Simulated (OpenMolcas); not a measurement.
**M06-2X/ANO-RCC-VDZP (DKH4) run of SiS (SMILES [Si-]#[S+])**

What is the vertical ionisation energy of SiS at M06-2X/ANO-RCC-VDZP (DKH4)? 

The calculation is run with OpenMolcas 26.06.

**What was measured.**

From NIST CCCBDB, for the gas: dipole moment 1.73 D.

How close the calculation comes is told below.

### Step 1. The system as given

The species is SiS (2 atoms), meant as a singlet with charge 0. SMILES: `[Si-]#[S+]`. The bond length is the measured one.

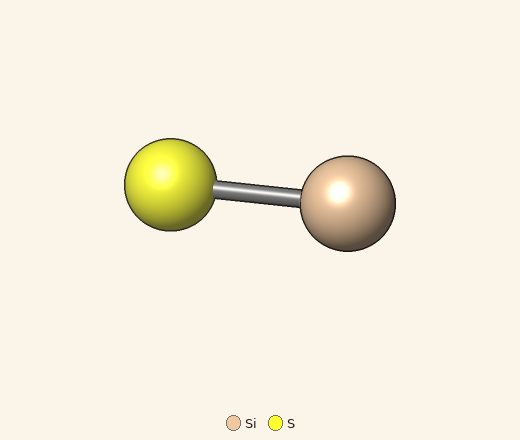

Viewed from a chosen angle; silicon light orange, sulfur yellow.

### Step 2. Energy and gradient at M06-2X/ANO-RCC-VDZP (DKH4)

Input file geom.xyz:

```xyz
2

Si     0.000000     0.000000     0.000000
S      0.000000     0.000000     1.929321
```

Input file job.input:

```
&GATEWAY
  COORD
  geom.xyz
  BASIS
  ANO-RCC-VDZP
  GROUP
  NoSym

&SEWARD
  RELATIVISTIC
  R04O02
  EXPERT

&SCF
  KSDFT
  M062X
  PRORBITALS
  0

&ALASKA
```

Command:

```console
$ export MOLCAS_MEM=1860
$ pymolcas job.input > job.log
```

The log of the run:

```text
--- Start Module: gateway ---
[...]
--- Stop Module: gateway /rc=_RC_ALL_IS_WELL_ ---
[...]
 ###    WARNING:  EXPERT option is ON!                                       ###
 ###############################################################################
               SEWARD will generate:
[...]
      Basis functions           36
[...]
--- Start Module: scf ---
[...]
       Convergence after  10 Iterations
[...]
::    Total KS-DFT energy                            -689.4032718414
[...]
      Total spin, S                                     0.0000000000
[...]
      Total electronic charge=   30.000000
      Total            charge=   -0.000000
[...]
      Dipole Moment (debye):
      Origin of the operator (angstrom)=    0.0000    0.0000    1.0289
                   X=  3.4751E-13               Y=  1.3102E-12               Z= -1.9185E+00           Total=  1.9185E+00
      Quadrupole Moment (debye*angstrom):
[...]
--- Stop Module: scf /rc=_RC_ALL_IS_WELL_ ---
[...]
--- Start Module: alaska ---
[...]
 *              Molecular gradients               *
 **************************************************
  Irreducible representation: a
 ------------------------------------------------------------------------------------------
                              X                       Y                       Z
 ------------------------------------------------------------------------------------------
  SI1              -8.75945431878312E-15    2.12460512787964E-14    5.19798596638665E-03
  S2                8.76162611125988E-15   -2.12412807892375E-14   -5.19798596635823E-03
 ------------------------------------------------------------------------------------------
--- Stop Module: alaska /rc=_RC_ALL_IS_WELL_ ---
[...]
```

Wall time 6.6 s (1 thread of Arm Neoverse V1, shared host); peak memory 0.38 GiB.

### Step 3. The doublet cation, same level

geom.xyz is that of step 2.

Input file job.input:

```
* SSi Kohn-Sham DFT
>>> EXPORT MOLCAS_PRINT=2

&GATEWAY
  Coord=geom.xyz
  Basis=ANO-RCC-VDZP
  Group=NoSym

&SEWARD
  Relativistic=R04O02
  Expert

&SCF
  UHF
  Charge=1
  Spin=2
  KSDFT=M062X
  PrOrbitals=0

&ALASKA
```

Command:

```console
$ export MOLCAS_MEM=1860
$ pymolcas job.input > job.log
```

The log of the run:

```text
--- Start Module: gateway ---
[...]
--- Stop Module: gateway /rc=_RC_ALL_IS_WELL_ ---
[...]
 ###    WARNING:  EXPERT option is ON!                                       ###
 ###############################################################################
               SEWARD will generate:
[...]
      Basis functions           36
[...]
--- Start Module: scf ---
[...]
       Convergence after  18 Iterations
[...]
::    Total KS-DFT energy                            -689.0174628680
[...]
      Total spin, S                                     0.5051996664
[...]
      Total electronic charge=   29.000000
      Total            charge=    1.000000
[...]
      Dipole Moment (debye):
      Origin of the operator (angstrom)=    0.0000    0.0000    1.0289
                   X=  2.5948E-13               Y=  2.6661E-12               Z= -3.8758E+00           Total=  3.8758E+00
      Center of Charge (angstrom)
[...]
--- Stop Module: scf /rc=_RC_ALL_IS_WELL_ ---
[...]
--- Start Module: alaska ---
[...]
 *              Molecular gradients               *
 **************************************************
  Irreducible representation: a
 ------------------------------------------------------------------------------------------
                              X                       Y                       Z
 ------------------------------------------------------------------------------------------
  SI1              -9.63443084985134E-15   -1.69722885147790E-14   -7.02543654507615E-02
  S2                9.63443762611492E-15    1.69703369508684E-14    7.02543654507473E-02
 ------------------------------------------------------------------------------------------
--- Stop Module: alaska /rc=_RC_ALL_IS_WELL_ ---
[...]
```

It took 9 s on 1 thread of Arm Neoverse V1, shared host; peak memory 0.38 GiB.

### Step 4. Outcome

At M06-2X/ANO-RCC-VDZP (DKH4):

| quantity | value |
| --- | --- |
| singlet SiS: total energy | -689.40327 Eh |
| singlet SiS: dipole moment | 1.92 D |
| singlet SiS: HOMO energy | -9.05 eV |
| singlet SiS: LUMO energy | -1.44 eV |
| singlet SiS: HOMO–LUMO gap | 7.61 eV |
| singlet SiS: largest force on an atom | 0.267 eV/Å |
| doublet cation: total energy | -689.01746 Eh |
| doublet cation: HOMO energy (highest over α and β) | -16.11 eV |
| doublet cation: LUMO energy (lowest over α and β) | -11.81 eV |
| doublet cation: ⟨S²⟩ | 0.760 |
| vertical ionisation energy (to the doublet cation) | 10.498 eV |

In words: This program's gradients are faulty for this kind of reference, so any forces in the log (doublet cation) can't be trusted; the energy can. Removing an electron at fixed nuclei costs 10.50 eV (1013 kJ/mol). The largest force (singlet SiS) is 0.27 eV/Å: the shape isn't a stationary point for this species at this level. −ε(HOMO) before ionisation, 9.05 eV, is 1.45 eV below this ionisation energy. At M06-2X/ANO-RCC-VDZP: The measured dipole moment is 1.73 D (NIST CCCBDB); the computed value is 0.19 D (11 %) too high.
